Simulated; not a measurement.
# The band structure of NbP, by element

NbP, tetragonal, space group I4₁md (No. 109); a = 3.350 Å and c = 11.480 Å. A PBE calculation with spin–orbit coupling by the program (a plane-wave cutoff of 420 eV and 10 × 10 × 10 k-points). The size of the dots shows how much of each state lies on each element, as shares of the weight projected on atoms.

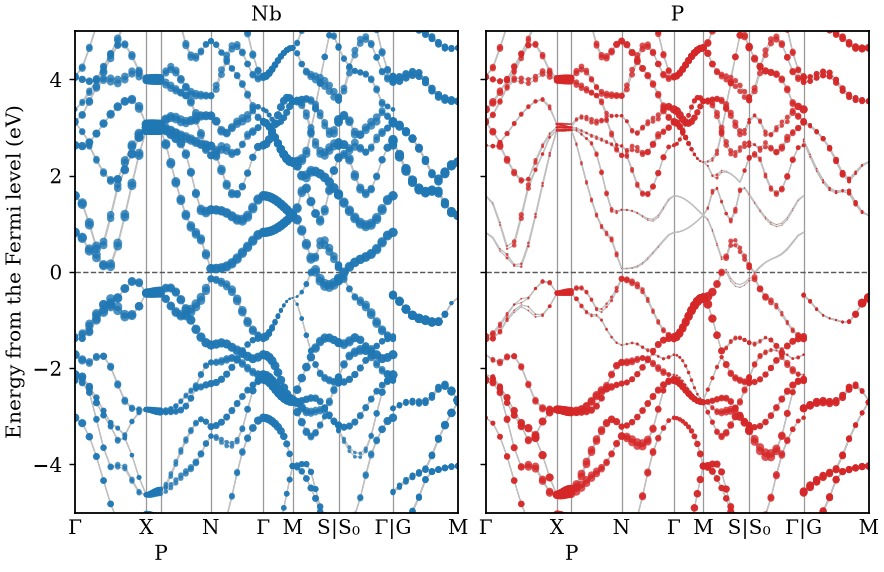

Within 0.3 eV of the Fermi level the states on these lines have 85 % of their weight on Nb and 15 % on P.

Run time: 2.3 min on 4 threads of Arm Neoverse V2, shared host (SCF, bands and DOS, PBE, spin-orbit, NbP, 4 atoms, k-mesh 10×10×10, cutoff 420 eV, dense mesh 18×18×18).
